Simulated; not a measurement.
**The vacancy V_La in LaOF (R-3m) at charge +1**

One charge state (+1) of a vacancy in LaOF (R-3m), run in a cell of 36 host atoms with 1 La taken out.

Calculated with an electronic-structure code; plane-wave PAW DFT, PBEsol and r2SCAN; relaxation and single points of a defect supercell at fixed charge in a uniform background.

### Step 1. The structure

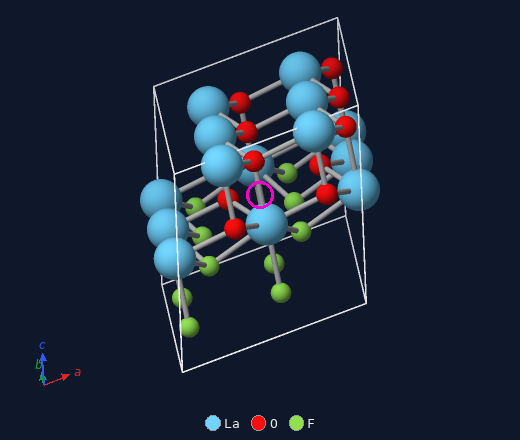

The cell as given, slightly off an axis (lanthanum blue, oxygen red, fluorine green). A ring marks the centre wherever it is empty. Bonds to atoms that aren't drawn are left out. Some periodic images of atoms are drawn too.

The cell holds 35 atoms: 11 La, 12 O and 12 F. Its edges and angles: a = 8.026 Å, b = 12.040 Å, c = 7.079 Å, α = 73.5°, β = 73.5°, γ = 60.0°. It derives from LaOF (space group R-3m). Nearest the centre at fractional (0.371, 0.581, 0.775): O9 at 2.38 Å, O26 at 2.40 Å, O14 at 2.40 Å, O8 at 2.40 Å, F34 at 2.56 Å, F28 at 2.56 Å, F16 at 2.56 Å, F11 at 2.59 Å. The cell carries charge +1.

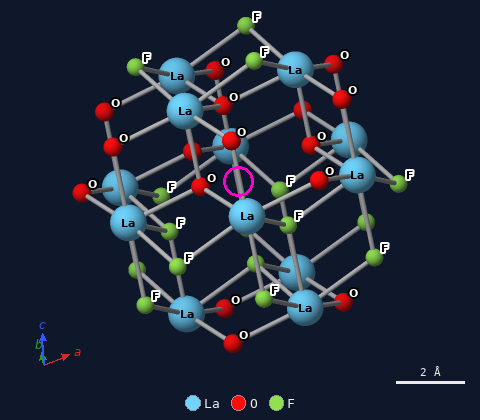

The atoms within 5 Å of the centre. A ring marks the centre wherever it is empty.

The host's dielectric constants go in as inputs: (3.78, 3.78, 3.47) for the electrons alone, (15.02, 15.02, 13.46) with the ions, computed on the host (DFPT, PBEsol).

The cell's shortest repeat is 7.1 Å.

### Step 2. Relaxing the atoms, PBEsol

Each atom starts 0.05 Å or so off its site in a random direction. Forces are taken at one point at (¼, ¼, ¼). The cell holds 1 electron fewer than the neutral one, with a uniform background that keeps it neutral on the whole.

A first try with fixed occupations did not converge (104 cycles in all, 38 s). This run has a Fermi–Dirac width of 0.01 eV.

The input, qp1.relax_smeared/input.yaml:

```yaml
crystal:
  lattice:
    - [-4.01323028, 6.95111876, 0.0]
    - [-12.03969085, 0.0, 0.0]
    - [-2.00661514, 1.15851979, 6.68937331]
  atoms:
    - { symbol: La, position: [0.12912111, 0.08608074, 0.22527337] }
    - { symbol: La, position: [0.37087889, 0.2472526, 0.77472663] }
    - { symbol: O, position: [0.1884472, 0.12563147, 0.86931681] }
    - { symbol: O, position: [0.3115528, 0.20770187, 0.13068319] }
    - { symbol: F, position: [0.06449263, 0.04299509, 0.6130442] }
    - { symbol: F, position: [0.43550737, 0.29033824, 0.3869558] }
    - { symbol: La, position: [0.12912111, 0.41941407, 0.22527337] }
    - { symbol: O, position: [0.1884472, 0.4589648, 0.86931681] }
    - { symbol: O, position: [0.3115528, 0.5410352, 0.13068319] }
    - { symbol: F, position: [0.06449263, 0.37632842, 0.6130442] }
    - { symbol: F, position: [0.43550737, 0.62367158, 0.3869558] }
    - { symbol: La, position: [0.12912111, 0.7527474, 0.22527337] }
    - { symbol: La, position: [0.37087889, 0.91391926, 0.77472663] }
    - { symbol: O, position: [0.1884472, 0.79229813, 0.86931681] }
    - { symbol: O, position: [0.3115528, 0.87436853, 0.13068319] }
    - { symbol: F, position: [0.06449263, 0.70966176, 0.6130442] }
    - { symbol: F, position: [0.43550737, 0.95700491, 0.3869558] }
    - { symbol: La, position: [0.62912111, 0.08608074, 0.22527337] }
    - { symbol: La, position: [0.87087889, 0.2472526, 0.77472663] }
    - { symbol: O, position: [0.6884472, 0.12563147, 0.86931681] }
    - { symbol: O, position: [0.8115528, 0.20770187, 0.13068319] }
    - { symbol: F, position: [0.56449263, 0.04299509, 0.6130442] }
    - { symbol: F, position: [0.93550737, 0.29033824, 0.3869558] }
    - { symbol: La, position: [0.62912111, 0.41941407, 0.22527337] }
    - { symbol: La, position: [0.87087889, 0.58058593, 0.77472663] }
    - { symbol: O, position: [0.6884472, 0.4589648, 0.86931681] }
    - { symbol: O, position: [0.8115528, 0.5410352, 0.13068319] }
    - { symbol: F, position: [0.56449263, 0.37632842, 0.6130442] }
    - { symbol: F, position: [0.93550737, 0.62367158, 0.3869558] }
    - { symbol: La, position: [0.62912111, 0.7527474, 0.22527337] }
    - { symbol: La, position: [0.87087889, 0.91391926, 0.77472663] }
    - { symbol: O, position: [0.6884472, 0.79229813, 0.86931681] }
    - { symbol: O, position: [0.8115528, 0.87436853, 0.13068319] }
    - { symbol: F, position: [0.56449263, 0.70966176, 0.6130442] }
    - { symbol: F, position: [0.93550737, 0.95700491, 0.3869558] }
  host:
    repeats: [2, 3, 1]
    atoms:
      - { symbol: La, position: [0.25824221, 0.25824221, 0.22527337] }
      - { symbol: La, position: [0.74175779, 0.74175779, 0.77472663] }
      - { symbol: O, position: [0.3768944, 0.3768944, 0.86931681] }
      - { symbol: O, position: [0.6231056, 0.6231056, 0.13068319] }
      - { symbol: F, position: [0.12898527, 0.12898527, 0.6130442] }
      - { symbol: F, position: [0.87101473, 0.87101473, 0.3869558] }
total_charge: 1
basis:
  ecutwfc: 420
  xc_grid: 2
hamiltonian:
  xc: pbesol
kpoints:
  mp_grid: { grid: [1, 1, 1], shift: [0.25, 0.25, 0.25] }
scf:
  occupations: { method: fermi_dirac, width: 0.01 }
  max_iter: 80
output:
  forces: true
  charged_corrections:
    epsilon: [3.78, 3.78, 3.47]
    static_epsilon: [15.02, 15.02, 13.46]
    defect_position: [0.370951, 0.580634, 0.774294]
relax:
  f_tol: 0.02
  max_steps: 80
  random_displacement: { amplitude: 0.05, seed: 7800 }
checkpoint:
  write: "../qp1.relax_smeared.run"
  compress: false
  write_wavefunctions: true
  write_every: 100000
```

Launch:

```console
> dft run input.yaml --threads 4 --pin off --max-ram 6594MiB --backend cpu --events-out ev --progress --plain --runs-dir out
```

Numbers of over 12 decimals in the logs are rounded to 6 here.

What it wrote:

```text
[... repeated set-up lines and file paths are left out, and long positions are rounded to six places ...]
Engine: dft, aarch64-unknown-linux-gnu
Pseudopotentials: kind: paw
Pseudopotential: La, paw, valence charge 11, recommended cutoff 420 eV (normal), La.paw
Pseudopotential: O, paw, valence charge 6, recommended cutoff 420 eV (normal), O.paw
Pseudopotential: F, paw, valence charge 7, recommended cutoff 420 eV (normal), F.paw
Functional definition: PBEsol
  exchange = pbesol_x
  correlation = pbesol_c
Crystal: 35 atoms, lattice volume = 559.829 Å³
Basis set: ecut = 420 eV, 10937 PW (Γ), exchange–correlation on 108×162×96 points (8 copies of the dense FFT grid, shifted against one another)
Bands: 173, of which v1, the nominal top of the filled ones, is band 138 counted from 1 (137 counted from 0)
Symmetry: 1 space group operations
k-points: 1
Non-local potential: La, projectors of the file, l = 0: 3, l = 1: 2, l = 2: 2, l = 3: 3
Non-local potential: O, projectors of the file, l = 0: 2, l = 1: 2, l = 2: 1
Non-local potential: F, projectors of the file, l = 0: 2, l = 1: 2, l = 2: 1
PAW form: soft (Blöchl's): semilocal exchange-correlation on the pseudo side does not see the compensation charge
PAW frozen core: La, regenerated for the run's functional, and the local potential with it (the file was generated under x = pbe(κ = 0.804, μ = 0.219515), c = pbe(β = 0.066725))
PAW frozen core: O, regenerated for the run's functional, and the local potential with it (the file was generated under x = pbe(κ = 0.804, μ = 0.219515), c = pbe(β = 0.066725))
PAW frozen core: F, regenerated for the run's functional, and the local potential with it (the file was generated under x = pbe(κ = 0.804, μ = 0.219515), c = pbe(β = 0.066725))
PAW one-centre angular grid: La, 590 points (default); XC on 64 Gauss nodes
PAW one-centre angular grid: O, 110 points (default); XC on 64 Gauss nodes
PAW one-centre angular grid: F, 110 points (default); XC on 64 Gauss nodes
Initial density: superposition of atomic densities (neutral atoms scaled as one to the charged cell's electrons: chi_scale 0, normalization atom), corrected by the library's trained network
Initial wavefunctions: pseudopotential atomic-orbital guess
Functional: x = pbesol(κ = 0.804, μ = 0.123457), c = pbesol(β = 0.046)
SCF iter   1: F=—  HF=-84177.006896 eV  |F-HF|=—  |Δ(HF+E_count)|=         —  Δρ=3.57e-2  dr2=1.35e1  ethr=1.77e-3  ⟨swp⟩=6.0  Hψ=688  notcnv=0  defer=11
preconditioner: auto → Resta (q_TF=auto, 2.425 Å⁻¹)  ε∞=4.8  [insulator: Δε(μ)=0.126 eV  Ē_g=12.813 eV  σ=0.010 eV  W_gap=1.00  n_scr=134 (ndim 8)  ℏωp=25.0 eV  f_vac=0.093  D(μ)=0.72/eV (n_scr^D=0)  ε∞_Penn≈4.8]
SCF iter   2: F=—  HF=-84179.456627 eV  |F-HF|=—  |Δ(HF+E_count)|=    2.45e0  Δρ=6.02e-2  dr2=2.67e1  ethr=1.77e-3  ⟨swp⟩=4.0  Hψ=403  notcnv=0  defer=28
SCF iter   3: F=—  HF=-84177.254611 eV  |F-HF|=—  |Δ(HF+E_count)|=    2.20e0  Δρ=4.47e-2  dr2=1.56e1  ethr=1.77e-3  ⟨swp⟩=3.0  Hψ=272  notcnv=0  defer=28
SCF iter   4: F=—  HF=-84176.290188 eV  |F-HF|=—  |Δ(HF+E_count)|=   9.64e-1  Δρ=2.90e-2  dr2=6.76e0  ethr=1.77e-3  ⟨swp⟩=3.0  Hψ=323  notcnv=0  defer=28
SCF iter   5: F=—  HF=-84176.080725 eV  |F-HF|=—  |Δ(HF+E_count)|=   2.09e-1  Δρ=2.52e-2  dr2=5.35e0  ethr=1.77e-3  ⟨swp⟩=2.0  Hψ=147  notcnv=0  defer=28
SCF iter   6: F=—  HF=-84175.945400 eV  |F-HF|=—  |Δ(HF+E_count)|=   1.35e-1  Δρ=2.43e-2  dr2=4.26e0  ethr=1.77e-3  ⟨swp⟩=1.0  Hψ=145  notcnv=0  defer=28
SCF iter   7: F=—  HF=-84175.864946 eV  |F-HF|=—  |Δ(HF+E_count)|=   8.05e-2  Δρ=2.03e-2  dr2=3.66e0  ethr=1.54e-3  ⟨swp⟩=1.0  Hψ=145  notcnv=0  defer=28
SCF iter   8: F=—  HF=-84175.839639 eV  |F-HF|=—  |Δ(HF+E_count)|=   2.53e-2  Δρ=1.70e-2  dr2=2.57e0  ethr=1.33e-3  ⟨swp⟩=1.0  Hψ=199  notcnv=0  defer=28
SCF iter   9: F=—  HF=-84175.838175 eV  |F-HF|=—  |Δ(HF+E_count)|=   1.46e-3  Δρ=2.37e-2  dr2=3.77e0  ethr=9.31e-4  ⟨swp⟩=1.0  Hψ=145  notcnv=0  defer=28
SCF iter  10: F=—  HF=-84175.863229 eV  |F-HF|=—  |Δ(HF+E_count)|=   2.51e-2  Δρ=1.78e-2  dr2=2.64e0  ethr=9.31e-4  ⟨swp⟩=1.0  Hψ=145  notcnv=0  defer=28
SCF iter  11: F=—  HF=-84175.829842 eV  |F-HF|=—  |Δ(HF+E_count)|=   3.34e-2  Δρ=1.44e-2  dr2=1.60e0  ethr=9.31e-4  ⟨swp⟩=1.0  Hψ=145  notcnv=0  defer=28
SCF iter  12: F=—  HF=-84175.811320 eV  |F-HF|=—  |Δ(HF+E_count)|=   1.85e-2  Δρ=1.44e-2  dr2=1.43e0  ethr=5.79e-4  ⟨swp⟩=2.0  Hψ=149  notcnv=0  defer=28
SCF iter  13: F=—  HF=-84175.790877 eV  |F-HF|=—  |Δ(HF+E_count)|=   2.04e-2  Δρ=8.89e-3  dr2=5.83e-1  ethr=5.16e-4  ⟨swp⟩=1.0  Hψ=145  notcnv=0  defer=28
SCF iter  14: F=—  HF=-84175.775047 eV  |F-HF|=—  |Δ(HF+E_count)|=   1.58e-2  Δρ=5.63e-3  dr2=2.77e-1  ethr=2.11e-4  ⟨swp⟩=1.0  Hψ=145  notcnv=0  defer=28
SCF iter  15: F=—  HF=-84175.769281 eV  |F-HF|=—  |Δ(HF+E_count)|=   5.77e-3  Δρ=2.63e-3  dr2=4.92e-2  ethr=1.00e-4  ⟨swp⟩=1.0  Hψ=199  notcnv=0  defer=28
SCF iter  16: F=—  HF=-84175.767815 eV  |F-HF|=—  |Δ(HF+E_count)|=   1.47e-3  Δρ=1.83e-3  dr2=2.37e-2  ethr=1.78e-5  ⟨swp⟩=3.0  Hψ=151  notcnv=0  defer=28
SCF iter  17: F=—  HF=-84175.767778 eV  |F-HF|=—  |Δ(HF+E_count)|=   3.74e-5  Δρ=1.57e-3  dr2=1.25e-2  ethr=8.59e-6  ⟨swp⟩=2.0  Hψ=279  notcnv=0  defer=28
SCF iter  18: F=—  HF=-84175.767075 eV  |F-HF|=—  |Δ(HF+E_count)|=   7.03e-4  Δρ=6.25e-4  dr2=3.08e-3  ethr=4.54e-6  ⟨swp⟩=2.0  Hψ=146  notcnv=0  defer=28
SCF iter  19: F=—  HF=-84175.767271 eV  |F-HF|=—  |Δ(HF+E_count)|=   1.97e-4  Δρ=3.84e-4  dr2=8.60e-4  ethr=1.11e-6  ⟨swp⟩=1.0  Hψ=145  notcnv=0  defer=28
SCF iter  20: F=—  HF=-84175.767245 eV  |F-HF|=—  |Δ(HF+E_count)|=   2.69e-5  Δρ=1.87e-4  dr2=2.41e-4  ethr=3.12e-7  ⟨swp⟩=1.0  Hψ=145  notcnv=0  defer=28
SCF iter  21: F=—  HF=-84175.767236 eV  |F-HF|=—  |Δ(HF+E_count)|=   8.53e-6  Δρ=1.41e-4  dr2=1.68e-4  ethr=8.73e-8  ⟨swp⟩=1.0  Hψ=145  notcnv=0  defer=28
SCF iter  22: F=—  HF=-84175.767225 eV  |F-HF|=—  |Δ(HF+E_count)|=   1.08e-5  Δρ=1.36e-4  dr2=1.26e-4  ethr=6.08e-8  ⟨swp⟩=1.0  Hψ=145  notcnv=0  defer=28
SCF iter  23: F=—  HF=-84175.767217 eV  |F-HF|=—  |Δ(HF+E_count)|=   8.64e-6  Δρ=6.76e-5  dr2=3.39e-5  ethr=4.55e-8  ⟨swp⟩=1.0  Hψ=145  notcnv=0  defer=28
SCF iter  24: F=-84175.767209 eV  HF=-84175.767216 eV  |F-HF|=7.08e-6  |Δ(HF+E_count)|=   7.67e-7  Δρ=3.48e-5  dr2=8.85e-6  ethr=3.62e-9  ⟨swp⟩=3.0  Hψ=505  notcnv=0
SCF 1 converged in 24 iterations: F = -84175.767209 eV  dr2 = 8.85e-6
  greatest PAW one-centre occupation: 0.973 electrons in one spin orbital (limit 2), on the La atom at site 29 (counted from 0), in its partial waves of l = 0
[...]
SCF iter   2: F=—  HF=-84177.531228 eV  |F-HF|=—  |Δ(HF+E_count)|=   1.01e-4  Δρ=1.94e-5  dr2=2.51e-6  ethr=2.00e-9  ⟨swp⟩=3.0  Hψ=347  notcnv=0  defer=26
SCF iter   3: F=—  HF=-84177.531228 eV  |F-HF|=—  |Δ(HF+E_count)|=   2.70e-8  Δρ=2.50e-5  dr2=2.86e-6  ethr=9.10e-10  ⟨swp⟩=1.0  Hψ=147  notcnv=0  defer=26
SCF iter   4: F=—  HF=-84177.531228 eV  |F-HF|=—  |Δ(HF+E_count)|=   1.19e-7  Δρ=1.30e-5  dr2=8.16e-7  ethr=9.10e-10  ⟨swp⟩=1.0  Hψ=147  notcnv=0  defer=26
SCF iter   5: F=—  HF=-84177.531228 eV  |F-HF|=—  |Δ(HF+E_count)|=   3.44e-8  Δρ=7.00e-6  dr2=4.08e-7  ethr=2.96e-10  ⟨swp⟩=1.0  Hψ=147  notcnv=0  defer=26
SCF iter   6: F=—  HF=-84177.531228 eV  |F-HF|=—  |Δ(HF+E_count)|=   8.76e-9  Δρ=5.55e-6  dr2=2.60e-7  ethr=1.48e-10  ⟨swp⟩=1.0  Hψ=147  notcnv=0  defer=26
SCF iter   7: F=—  HF=-84177.531228 eV  |F-HF|=—  |Δ(HF+E_count)|=   6.69e-9  Δρ=3.84e-6  dr2=1.04e-7  ethr=9.43e-11  ⟨swp⟩=1.0  Hψ=147  notcnv=0  defer=26
SCF iter   8: F=-84177.531228 eV  HF=-84177.531228 eV  |F-HF|=5.09e-8  |Δ(HF+E_count)|=   4.32e-9  Δρ=2.80e-6  dr2=5.84e-8  ethr=3.62e-11  ⟨swp⟩=3.0  Hψ=431  notcnv=0
SCF 10 converged in 8 iterations: F = -84177.531228 eV  dr2 = 5.84e-8
relax step  10: F+E_penalty+E_count = -84177.53122780 eV  Δ(F+E_penalty+E_count) = -4.773e-6 eV  max|allowed force component| = 1.154e-2 eV/Å  Δτ_max = 0.0000 Å  (8 SCF iters, accepted)
NSCF: frozen V_eff on 1 k-points
the band table was solved once a step of the walk had ended and its energy, with any forces and stress, was formed, with the checks that follow a solve (981 applications of the Hamiltonian). They found nothing against the state; [...]
SCF converged after 8 iterations
Free energy (F): -84177.531228 eV
Harris-Foulkes:  -84177.531228 eV  (|F-HF|=5.09e-8)
Internal energy: -84177.509025 eV  (E = F + TS)
E sigma→0 (E₀):  -84177.520126 eV
Entropy (-TS):   -0.022203 eV (-0.634 meV/atom)
Fermi energy:    6.922331 eV
--- Per-component energies (eV) ---
  E_band       = -723.119959
  E_kinetic    = 6676.500652
  E_local      = -15623.363661  (includes V_loc(G=0)·N_el)
  E_nonlocal   = 2542.151582
  E_hartree    = 5788.610442
  E_xc         = -3339.792629
  E_vxc        = -3958.118419  (∫ρ·V_xc dr)
  E_paw        = -62769.922496  (= ΣΔE_a)
  E_vpaw       = -1937.563700  (= ΣTr[D̂ρ^β])
  E_aug_tail   = 0.052854  (compensation charges beyond the density's cutoff)
  E_ewald      = -17454.543140
  E_core_change = 2.797371  (= ΣΔE_core)
  E_smearing   = -0.022203  (= −TS)
  E_closure    = -0.000000  (closes the sum)
  E_deformation_potential = 17.693667  (in the stress; not in F)
  Σ components = -84177.531228   (vs F -84177.531228, Δ=0.00e0)
--- Forces (eV/Å), atoms counted from 1 ---
  atom   1  La    -0.00141358     0.00102376     0.00128875
  atom   2  La     0.00006378    -0.00042835    -0.00195095
  atom   3  O      0.00788823     0.00745959     0.00351231
  atom   4  O     -0.00390009     0.00539552     0.00616446
  atom   5  F      0.00071764     0.00555142     0.00147138
  atom   6  F      0.00512296    -0.00239796    -0.00269927
  atom   7  La    -0.00022576     0.00105493     0.00042104
  atom   8  O      0.00308108    -0.00104557    -0.00923058
  atom   9  O     -0.01154451    -0.00046299    -0.00195006
  atom  10  F     -0.00461381     0.00198276     0.00024932
  atom  11  F      0.00020537    -0.00195886     0.00077761
  atom  12  La     0.00591139     0.00266650     0.00404225
  atom  13  La     0.00092665    -0.00072513    -0.00309732
  atom  14  O     -0.00276010    -0.00466534    -0.00818907
  atom  15  O     -0.00017057     0.00190629     0.00312574
  atom  16  F     -0.00370229     0.00071280     0.00299989
  atom  17  F      0.00180800     0.00099687    -0.00071481
  atom  18  La    -0.00209967    -0.00160199     0.00008623
  atom  19  La     0.00222371    -0.00754205     0.00346070
  atom  20  O      0.00061329    -0.00377776     0.00335755
  atom  21  O      0.00016224     0.00705447    -0.00288722
  atom  22  F     -0.00204404    -0.00487737    -0.00181886
  atom  23  F      0.00213326     0.00460010     0.00399895
  atom  24  La    -0.00445292    -0.00708143     0.00324397
  atom  25  La    -0.00383880    -0.00924165    -0.01076674
  atom  26  O     -0.00223494    -0.00254289    -0.00162719
  atom  27  O      0.00272014     0.00519110    -0.00019528
  atom  28  F      0.00313706     0.00035265    -0.00044891
  atom  29  F     -0.00188536     0.00331737     0.00082482
  atom  30  La    -0.00208458     0.00067954     0.00831490
  atom  31  La    -0.00112863     0.00257457     0.00126177
  atom  32  O      0.00413987    -0.00318370    -0.00004741
  atom  33  O     -0.00036303     0.00276614    -0.00526995
  atom  34  F      0.00767556    -0.00093055    -0.00114520
  atom  35  F     -0.00014166    -0.00290830     0.00363496
  max |Σ_I F_I| component: 1.98e-4 eV/Å
--- Charged-cell corrections in eV (Makov–Payne, q = +1.000 e, ε = [15.020, 15.020, 13.460]) ---
  F (periodic)     = -84177.531228  (uncorrected; the corrections below are reported, never added to it)
  E_corr1          = +0.166012  (monopole, q²α_M/2ε̄L, of the cell on which ε is isotropic)
  F Makov-Payne    = -84177.365216  (F + E_corr1; no measured alignment; for a localised charge, not one spread in a band: unchecked)
  no potential alignment in this run, which stands beside a crystal: run the host's input off dft write-host-input, and read the two finished runs by dft place-levels (neither reads a slab, a wire or a sheet, whose cell leaves a vacuum)
--- Band table (eV) ---
  k-point 0: bands = ["-22.2981", "-22.1855", "-22.1744", "-22.1667", [... 165 left out ...] "12.7925", "12.8078", "12.8163", "12.8266"]
--- Relaxed structure (10 steps of the walk, 9 accepted, 0 SCFs on fresh bases) ---
  F+E_penalty+E_count = -84177.53122780 eV   max|allowed force component| = 1.154e-2 eV/Å
  atoms:
    - { symbol: La, position: [0.128611, 0.088262, 0.223219] }
    - { symbol: La, position: [0.374862, 0.247631, 0.762551] }
    - { symbol: O, position: [0.188216, 0.126331, 0.865933] }
    - { symbol: O, position: [0.318943, 0.205835, 0.122672] }
    - { symbol: F, position: [0.062236, 0.043831, 0.610672] }
    - { symbol: F, position: [0.436604, 0.286959, 0.381134] }
    - { symbol: La, position: [0.131058, 0.420398, 0.224620] }
    - { symbol: O, position: [0.165094, 0.442335, 0.883513] }
    - { symbol: O, position: [0.309834, 0.538535, 0.147847] }
    - { symbol: F, position: [0.065395, 0.373913, 0.604188] }
    - { symbol: F, position: [0.441884, 0.628092, 0.361473] }
    - { symbol: La, position: [0.132714, 0.748795, 0.241948] }
    - { symbol: La, position: [0.370645, 0.912566, 0.770933] }
    - { symbol: O, position: [0.167777, 0.811607, 0.895240] }
    - { symbol: O, position: [0.313725, 0.878801, 0.130470] }
    - { symbol: F, position: [0.034451, 0.720962, 0.608909] }
    - { symbol: F, position: [0.429552, 0.963715, 0.383280] }
    - { symbol: La, position: [0.630755, 0.084815, 0.228107] }
    - { symbol: La, position: [0.866711, 0.250050, 0.764051] }
    - { symbol: O, position: [0.689613, 0.120790, 0.872025] }
    - { symbol: O, position: [0.812860, 0.206740, 0.125118] }
    - { symbol: F, position: [0.568785, 0.038605, 0.612710] }
    - { symbol: F, position: [0.941276, 0.290343, 0.376791] }
    - { symbol: La, position: [0.623277, 0.423136, 0.236140] }
    - { symbol: La, position: [0.870126, 0.583404, 0.767583] }
    - { symbol: O, position: [0.720166, 0.445494, 0.890743] }
    - { symbol: O, position: [0.813460, 0.545253, 0.132582] }
    - { symbol: F, position: [0.580610, 0.357550, 0.604315] }
    - { symbol: F, position: [0.939854, 0.620833, 0.382762] }
    - { symbol: La, position: [0.625220, 0.751205, 0.241181] }
    - { symbol: La, position: [0.875738, 0.908993, 0.772298] }
    - { symbol: O, position: [0.682094, 0.792674, 0.883727] }
    - { symbol: O, position: [0.810098, 0.874583, 0.134191] }
    - { symbol: F, position: [0.580058, 0.722957, 0.605388] }
    - { symbol: F, position: [0.936702, 0.961226, 0.381574] }
```

Elapsed: 87 s, on 4 threads of Arm Neoverse V1, shared host; peak memory 0.94 GiB; 5.4 min of CPU time.

[end of part 1 of 2]

[Logs are printed without paths, hosts, clocks, repeated set-up lines and the standing remarks that a program may print on its own settings, such as how far it seeks lower states.]

[Hosts, paths, dates, database ids (printed as entryN), source tags and the programs' standing remarks are cut or masked in the printed files.]

[A defect's name tells the site on which it was built; relaxed atoms can leave that site.]

[For some hosts the program warned that the k-mesh of the response run may be too coarse for force constants and the static dielectric constant; such warnings are not shown here.]
